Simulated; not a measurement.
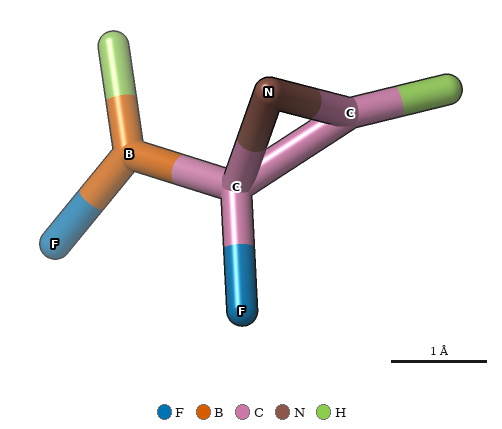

The input geometry (stick view, seen at a tilt). Bond lengths as drawn: B–C 1.55 Å, B–F 1.32 Å, B–H 1.20 Å, C–C 1.44 Å, C–F 1.37 Å, C–H 1.08 Å and C–N 1.25 to 1.52 Å.

## C2H2BF2N: molecular dynamics (part 1 of 2)

The run: molecular dynamics of C2H2BF2N, SMILES FBC1(F)C=N1. Method and program: RKS revPBE-d4/6-31G*.

The geometry comes from this level: PBE0-D4/def2-TZVP. Figures and captions count atoms from 1; the log counts them from 0 in places.

## The input
```yaml
crystal:
  periodic: [false, false, false]
  atoms:
    - {symbol: F, position_ang: [1.428399, -1.812820, -0.678061]}
    - {symbol: B, position_ang: [1.029460, -0.796839, 0.055983]}
    - {symbol: C, position_ang: [-0.175543, 0.061438, -0.405154]}
    - {symbol: F, position_ang: [-0.714862, -0.240508, -1.623095]}
    - {symbol: C, position_ang: [-1.020717, 0.830001, 0.476971]}
    - {symbol: N, position_ang: [-0.177493, 1.545206, -0.098229]}
    - {symbol: H, position_ang: [1.598196, -0.553054, 1.079506]}
    - {symbol: H, position_ang: [-1.875339, 0.909377, 1.136080]}
basis:
  gaussian: {orbitals: "6-31G*"}
hamiltonian: {xc: {name: revPBE}, dispersion: d4}
md: {timestep: 1 fs, n_steps: 50, ensemble: nvt_langevin, temperature: 700, initial_velocities: maxwell_boltzmann, friction: 0.01, seed: 755}
```

Launch command:
```bash
dft run in.yaml --threads 2 --pin off --events-out ev --progress --plain --max-ram 4352MiB
```

## The program's output
```
Functional definition: revPBE
  name "revPBE"
  cite "Zhang & Yang, Phys. Rev. Lett. 80, 890 (1998) doi:10.1103/PhysRevLett.80.890"
  cite "Perdew, Burke & Ernzerhof, Phys. Rev. Lett. 77, 3865 (1996) doi:10.1103/PhysRevLett.77.3865"
  parameter kappa = 1.245
  parameter beta = 0.06672455060314922
  exchange = pbe_x(kappa = kappa, mu = beta*pi^2/3)
  correlation = pbe_c(beta = beta)
983 factors; their error is unknown
mean field evaluation 1: about -9698.6515 eV, gradient 4.3e1 eV
mean field evaluation 2: about -9690.9651 eV, gradient 7.1e1 eV
mean field evaluation 4: about -9702.4190 eV, gradient 5.0e0 eV
mean field evaluation 8: about -9702.4703 eV, gradient 1.8e-1 eV
mean field evaluation 16: about -9702.3869 eV, gradient 5.3e-4 eV
mean field -9702.38694152 eV, -356.5561435870 hartree, gradient 1.3e-5 eV, S^2 0.000000; 0 other end points of the search recorded, 0 dependent functions left out
the calculation of the forces begins
reference -9702.38696598 eV, -356.5561444856 hartree; 22, 22 occupied and 72, 72 virtual orbitals, 983 factors
md step     0: t =     0.00 fs  T =   612.5 K  F+E_penalty+E_count = -9702.88805542 eV  E_kin = 0.633374 eV  (30 SCF iters)
these checks for a lower state are left out or cut short: starts, cluster_reference, orbital_swaps, neighbouring_geometries, increment
983 factors; their error is unknown
mean field -9702.35079358 eV, -356.5548151745 hartree, gradient 7.9e-6 eV, S^2 0.000000; 0 other end points of the search recorded, 0 dependent functions left out
the calculation of the forces begins
reference -9702.35081812 eV, -356.5548160762 hartree; 22, 22 occupied and 72, 72 virtual orbitals, 983 factors
md step     1: t =     1.00 fs  T =   604.7 K  F+E_penalty+E_count = -9702.85220075 eV  E_kin = 0.625315 eV  (33 SCF iters, 5 dispersion substeps)
[... from here on the SCF iterations and repeated set-up lines of each step are left out, up to the last step ...]
md step     2: t =     2.00 fs  T =   556.6 K  F+E_penalty+E_count = -9702.77936137 eV  E_kin = 0.575619 eV  (33 SCF iters, 5 dispersion substeps)
md step     3: t =     3.00 fs  T =   534.5 K  F+E_penalty+E_count = -9702.71023334 eV  E_kin = 0.552711 eV  (33 SCF iters, 5 dispersion substeps)
md step     4: t =     4.00 fs  T =   480.5 K  F+E_penalty+E_count = -9702.67901928 eV  E_kin = 0.496906 eV  (32 SCF iters, 5 dispersion substeps)
md step     5: t =     5.00 fs  T =   499.6 K  F+E_penalty+E_count = -9702.67886823 eV  E_kin = 0.516637 eV  (33 SCF iters, 5 dispersion substeps)
md step     6: t =     6.00 fs  T =   496.8 K  F+E_penalty+E_count = -9702.66888868 eV  E_kin = 0.513748 eV  (33 SCF iters, 5 dispersion substeps)
md step     7: t =     7.00 fs  T =   516.6 K  F+E_penalty+E_count = -9702.62906482 eV  E_kin = 0.534219 eV  (35 SCF iters, 5 dispersion substeps)
md step     8: t =     8.00 fs  T =   473.9 K  F+E_penalty+E_count = -9702.56756573 eV  E_kin = 0.490067 eV  (34 SCF iters, 5 dispersion substeps)
md step     9: t =     9.00 fs  T =   396.9 K  F+E_penalty+E_count = -9702.52451874 eV  E_kin = 0.410476 eV  (33 SCF iters, 5 dispersion substeps)
md step    10: t =    10.00 fs  T =   424.8 K  F+E_penalty+E_count = -9702.52655413 eV  E_kin = 0.439309 eV  (34 SCF iters, 5 dispersion substeps)
md step    11: t =    11.00 fs  T =   449.2 K  F+E_penalty+E_count = -9702.53705881 eV  E_kin = 0.464517 eV  (34 SCF iters, 5 dispersion substeps)
md step    12: t =    12.00 fs  T =   518.6 K  F+E_penalty+E_count = -9702.53758132 eV  E_kin = 0.536309 eV  (34 SCF iters, 5 dispersion substeps)
md step    13: t =    13.00 fs  T =   531.9 K  F+E_penalty+E_count = -9702.53248241 eV  E_kin = 0.549997 eV  (34 SCF iters, 5 dispersion substeps)
md step    14: t =    14.00 fs  T =   482.9 K  F+E_penalty+E_count = -9702.52880681 eV  E_kin = 0.499397 eV  (34 SCF iters, 5 dispersion substeps)
md step    15: t =    15.00 fs  T =   471.6 K  F+E_penalty+E_count = -9702.52202411 eV  E_kin = 0.487667 eV  (34 SCF iters, 5 dispersion substeps)
md step    16: t =    16.00 fs  T =   434.5 K  F+E_penalty+E_count = -9702.50129209 eV  E_kin = 0.449305 eV  (34 SCF iters, 5 dispersion substeps)
md step    17: t =    17.00 fs  T =   408.6 K  F+E_penalty+E_count = -9702.45364666 eV  E_kin = 0.422553 eV  (53 SCF iters, 5 dispersion substeps)
md step    18: t =    18.00 fs  T =   379.0 K  F+E_penalty+E_count = -9702.39011051 eV  E_kin = 0.391968 eV  (34 SCF iters, 5 dispersion substeps)
md step    19: t =    19.00 fs  T =   340.0 K  F+E_penalty+E_count = -9702.33373492 eV  E_kin = 0.351546 eV  (33 SCF iters, 5 dispersion substeps)
md step    20: t =    20.00 fs  T =   347.3 K  F+E_penalty+E_count = -9702.30503189 eV  E_kin = 0.359089 eV  (34 SCF iters, 5 dispersion substeps)
md step    21: t =    21.00 fs  T =   350.0 K  F+E_penalty+E_count = -9702.30854927 eV  E_kin = 0.361930 eV  (33 SCF iters, 5 dispersion substeps)
md step    22: t =    22.00 fs  T =   371.3 K  F+E_penalty+E_count = -9702.32425739 eV  E_kin = 0.383961 eV  (33 SCF iters, 5 dispersion substeps)
md step    23: t =    23.00 fs  T =   337.2 K  F+E_penalty+E_count = -9702.32708580 eV  E_kin = 0.348697 eV  (34 SCF iters, 5 dispersion substeps)
md step    24: t =    24.00 fs  T =   391.7 K  F+E_penalty+E_count = -9702.34490345 eV  E_kin = 0.405038 eV  (32 SCF iters, 5 dispersion substeps)
md step    25: t =    25.00 fs  T =   479.6 K  F+E_penalty+E_count = -9702.39789311 eV  E_kin = 0.495991 eV  (33 SCF iters, 5 dispersion substeps)
md step    26: t =    26.00 fs  T =   506.2 K  F+E_penalty+E_count = -9702.45163174 eV  E_kin = 0.523426 eV  (32 SCF iters, 5 dispersion substeps)
md step    27: t =    27.00 fs  T =   573.1 K  F+E_penalty+E_count = -9702.46755499 eV  E_kin = 0.592663 eV  (32 SCF iters, 5 dispersion substeps)
md step    28: t =    28.00 fs  T =   530.2 K  F+E_penalty+E_count = -9702.41891510 eV  E_kin = 0.548265 eV  (33 SCF iters, 5 dispersion substeps)
md step    29: t =    29.00 fs  T =   422.4 K  F+E_penalty+E_count = -9702.32199964 eV  E_kin = 0.436748 eV  (34 SCF iters, 5 dispersion substeps)
md step    30: t =    30.00 fs  T =   337.0 K  F+E_penalty+E_count = -9702.24271865 eV  E_kin = 0.348464 eV  (34 SCF iters, 5 dispersion substeps)
md step    31: t =    31.00 fs  T =   309.7 K  F+E_penalty+E_count = -9702.22302826 eV  E_kin = 0.320212 eV  (33 SCF iters, 5 dispersion substeps)
md step    32: t =    32.00 fs  T =   340.6 K  F+E_penalty+E_count = -9702.25217104 eV  E_kin = 0.352170 eV  (34 SCF iters, 5 dispersion substeps)
md step    33: t =    33.00 fs  T =   360.1 K  F+E_penalty+E_count = -9702.30589902 eV  E_kin = 0.372322 eV  (35 SCF iters, 5 dispersion substeps)
md step    34: t =    34.00 fs  T =   399.5 K  F+E_penalty+E_count = -9702.36356993 eV  E_kin = 0.413100 eV  (33 SCF iters, 5 dispersion substeps)
md step    35: t =    35.00 fs  T =   504.5 K  F+E_penalty+E_count = -9702.41393451 eV  E_kin = 0.521688 eV  (34 SCF iters, 5 dispersion substeps)
md step    36: t =    36.00 fs  T =   534.1 K  F+E_penalty+E_count = -9702.45249525 eV  E_kin = 0.552319 eV  (33 SCF iters, 5 dispersion substeps)
md step    37: t =    37.00 fs  T =   569.1 K  F+E_penalty+E_count = -9702.50219069 eV  E_kin = 0.588537 eV  (33 SCF iters, 5 dispersion substeps)
md step    38: t =    38.00 fs  T =   641.8 K  F+E_penalty+E_count = -9702.59066693 eV  E_kin = 0.663637 eV  (33 SCF iters, 5 dispersion substeps)
md step    39: t =    39.00 fs  T =   692.6 K  F+E_penalty+E_count = -9702.69151546 eV  E_kin = 0.716174 eV  (33 SCF iters, 5 dispersion substeps)
md step    40: t =    40.00 fs  T =   726.6 K  F+E_penalty+E_count = -9702.74733111 eV  E_kin = 0.751414 eV  (32 SCF iters, 5 dispersion substeps)
md step    41: t =    41.00 fs  T =   785.8 K  F+E_penalty+E_count = -9702.74041190 eV  E_kin = 0.812620 eV  (33 SCF iters, 5 dispersion substeps)
md step    42: t =    42.00 fs  T =   650.3 K  F+E_penalty+E_count = -9702.68864254 eV  E_kin = 0.672505 eV  (32 SCF iters, 5 dispersion substeps)
md step    43: t =    43.00 fs  T =   579.8 K  F+E_penalty+E_count = -9702.61677603 eV  E_kin = 0.599547 eV  (32 SCF iters, 5 dispersion substeps)
md step    44: t =    44.00 fs  T =   492.1 K  F+E_penalty+E_count = -9702.54488605 eV  E_kin = 0.508864 eV  (32 SCF iters, 5 dispersion substeps)
md step    45: t =    45.00 fs  T =   469.4 K  F+E_penalty+E_count = -9702.50339894 eV  E_kin = 0.485414 eV  (32 SCF iters, 5 dispersion substeps)
md step    46: t =    46.00 fs  T =   436.7 K  F+E_penalty+E_count = -9702.50611970 eV  E_kin = 0.451617 eV  (33 SCF iters, 5 dispersion substeps)
md step    47: t =    47.00 fs  T =   547.4 K  F+E_penalty+E_count = -9702.53595794 eV  E_kin = 0.566026 eV  (34 SCF iters, 5 dispersion substeps)
md step    48: t =    48.00 fs  T =   602.8 K  F+E_penalty+E_count = -9702.55849498 eV  E_kin = 0.623319 eV  (32 SCF iters, 5 dispersion substeps)
md step    49: t =    49.00 fs  T =   626.1 K  F+E_penalty+E_count = -9702.53332707 eV  E_kin = 0.647489 eV  (33 SCF iters, 5 dispersion substeps)
these checks for a lower state are left out or cut short: starts, cluster_reference, orbital_swaps, neighbouring_geometries, increment
983 factors; their error is unknown
mean field -9701.96175569 eV, -356.5405182957 hartree, gradient 9.4e-6 eV, S^2 0.000000; 0 other end points of the search recorded, 0 dependent functions left out
the calculation of the forces begins
reference -9701.96178013 eV, -356.5405191940 hartree; 22, 22 occupied and 72, 72 virtual orbitals, 983 factors
983 factors; their error is unknown
mean field evaluation 416: about -9701.9617 eV, gradient 9.7e-2 eV
mean field -9701.96175569 eV, -356.5405182957 hartree, gradient 9.5e-6 eV, S^2 0.000000; 1 other end points of the search recorded, 0 dependent functions left out
the calculation of the forces begins
reference -9701.96178013 eV, -356.5405191940 hartree; 22, 22 occupied and 72, 72 virtual orbitals, 983 factors
md step    50: t =    50.00 fs  T =   529.2 K  F+E_penalty+E_count = -9702.45642890 eV  E_kin = 0.547244 eV  (52 SCF iters, 5 dispersion substeps)
```

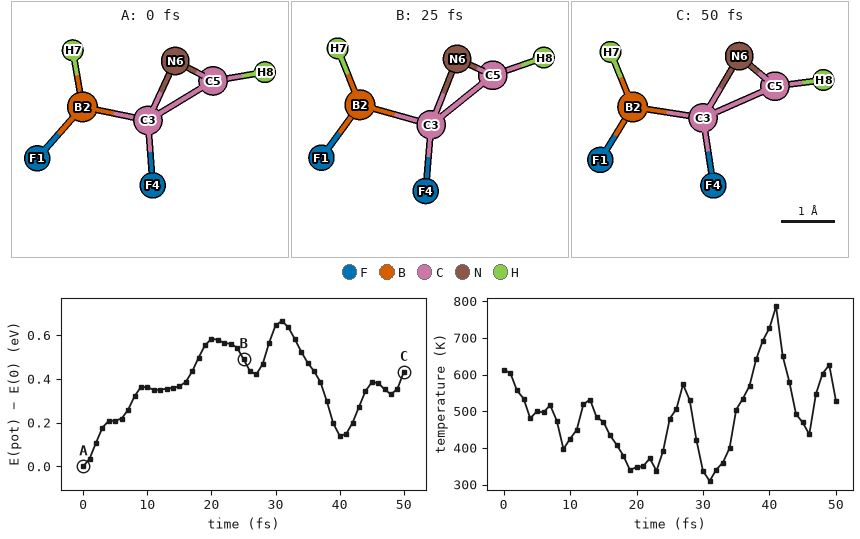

Frames of the molecular dynamics (ball-and-stick, seen at a tilt) above the curves, on which the letters mark them. The trajectory kept here has 51 frames over 50 fs. The temperature starts at 612 K, ranges from 310 to 786 K and averages 525 K over the second half. The potential energy ends 0.432 eV above its first value. After an unweighted best fit of the last frame on the first, the root-mean-square displacement is 0.27 Å, and H7 has moved furthest (0.47 Å).

```
Total energy: -9702.45645334 eV, -356.5586980992 hartree
Atom 0 at     1.186142    -1.950462    -0.610048 Å, force     0.089284    -0.672742    -0.278913 eV/Å
Atom 1 at     1.132614    -0.716056    -0.149447 Å, force    -1.370877     0.234811    -0.541387 eV/Å
Atom 2 at    -0.084651     0.198423    -0.427860 Å, force    -2.050134    -0.023465     1.387122 eV/Å
Atom 3 at    -0.788778    -0.125581    -1.560569 Å, force    -0.012307     0.118167    -1.531026 eV/Å
Atom 4 at    -1.049365     0.869757     0.507424 Å, force     2.790859     0.079380    -0.091490 eV/Å
Atom 5 at    -0.116116     1.658892     0.072908 Å, force    -1.322981    -0.317858    -0.273524 eV/Å
Atom 6 at     1.974913    -0.219439     0.407909 Å, force     1.980361     0.486463     1.367427 eV/Å
Atom 7 at    -1.863870     0.832739     1.233567 Å, force    -0.104205     0.095243    -0.038210 eV/Å
Dipole moment:    -0.236438    -0.092257     0.381032 e Å
```

## Trajectory as extended XYZ (Å, eV, eV/Å), 25 of the 51 frames kept, from step=0 to step=50
```
8
Properties=species:S:1:pos:R:3:forces:R:3 step=0 time_fs=0.0 energy=-9702.88805 temperature=612.5
F     1.4284   -1.8128   -0.6781    0.3237  -0.7709  -0.5341
B     1.0295   -0.7968    0.0560   -0.1978   0.5012   0.3786
C    -0.1755    0.0614   -0.4052    0.4334  -0.7269   0.1201
F    -0.7149   -0.2405   -1.6231   -0.3502  -0.2502  -0.8299
C    -1.0207    0.8300    0.4770   -1.2096  -0.7651   1.0104
N    -0.1775    1.5452   -0.0982    1.1992   1.9099  -0.6331
H     1.5982   -0.5531    1.0795    0.1352   0.0520   0.2503
H    -1.8753    0.9094    1.1361   -0.3339   0.0500   0.2378
8
Properties=species:S:1:pos:R:3:forces:R:3 step=2 time_fs=2.0 energy=-9702.77936 temperature=556.6
F     1.4194   -1.8233   -0.6784    0.0019   0.1250   0.1404
B     1.0259   -0.7737    0.0550    0.5601  -0.0964   0.6301
C    -0.1986    0.0740   -0.4015    1.2878  -1.7536  -0.1908
F    -0.6986   -0.2428   -1.6315   -0.5787  -0.1923  -0.7934
C    -1.0125    0.8306    0.4927   -3.2282  -0.6347   2.5252
N    -0.1784    1.5267   -0.1041    1.4810   2.8589  -0.7621
H     1.6472   -0.4895    1.1033   -0.4281  -0.2390  -0.7335
H    -1.8786    0.9280    1.2187    0.9042  -0.0678  -0.8159
8
Properties=species:S:1:pos:R:3:forces:R:3 step=4 time_fs=4.0 energy=-9702.67902 temperature=480.5
F     1.4084   -1.8314   -0.6773   -0.1875   0.8160   0.6650
B     1.0241   -0.7503    0.0565    0.8588  -0.6864   0.3329
C    -0.2174    0.0825   -0.3989    1.7557  -2.3568  -0.2030
F    -0.6832   -0.2435   -1.6386   -0.7885  -0.1532  -0.7783
C    -1.0113    0.8306    0.5172   -2.8889  -0.1091   2.2022
N    -0.1708    1.5120   -0.1107    0.8457   2.9714  -0.2428
H     1.6776   -0.4231    1.0961   -0.5921  -0.4125  -1.0009
H    -1.8572    0.9402    1.2732    0.9969  -0.0693  -0.9750
8
Properties=species:S:1:pos:R:3:forces:R:3 step=6 time_fs=6.0 energy=-9702.66889 temperature=496.8
F     1.3946   -1.8372   -0.6763   -0.2567   1.3154   1.0296
B     1.0257   -0.7268    0.0592    0.7092  -1.4068  -0.3896
C    -0.2280    0.0853   -0.3984    1.7391  -2.3324   0.0734
F    -0.6675   -0.2444   -1.6471   -0.9234  -0.1088  -0.6883
C    -1.0169    0.8289    0.5489   -0.5787   0.4753   0.0399
N    -0.1589    1.5023   -0.1174   -0.4114   2.3667   0.7294
H     1.6812   -0.3800    1.0579   -0.3450  -0.3634  -0.6493
H    -1.8202    0.9519    1.2841    0.0668   0.0540  -0.1451
8
Properties=species:S:1:pos:R:3:forces:R:3 step=8 time_fs=8.0 energy=-9702.56757 temperature=473.9
F     1.3799   -1.8394   -0.6718   -0.1839   1.4892   1.1829
B     1.0317   -0.7092    0.0600    0.1815  -1.9141  -1.2167
C    -0.2321    0.0823   -0.4001    1.4291  -1.8240   0.4165
F    -0.6536   -0.2434   -1.6605   -0.9610  -0.0427  -0.4322
C    -1.0219    0.8273    0.5847    2.0425   0.7531  -2.5038
N    -0.1475    1.4990   -0.1189   -1.5437   1.4993   1.5922
H     1.6740   -0.3419    1.0081    0.1540  -0.1961   0.0176
H    -1.7800    0.9750    1.3002   -1.1185   0.2353   0.9434
```

Timing: the run behind this (8 atoms in its input) took 44 s of wall time on 2 threads of Intel Xeon 6975P-C. The host was shared, and the program was a development build.
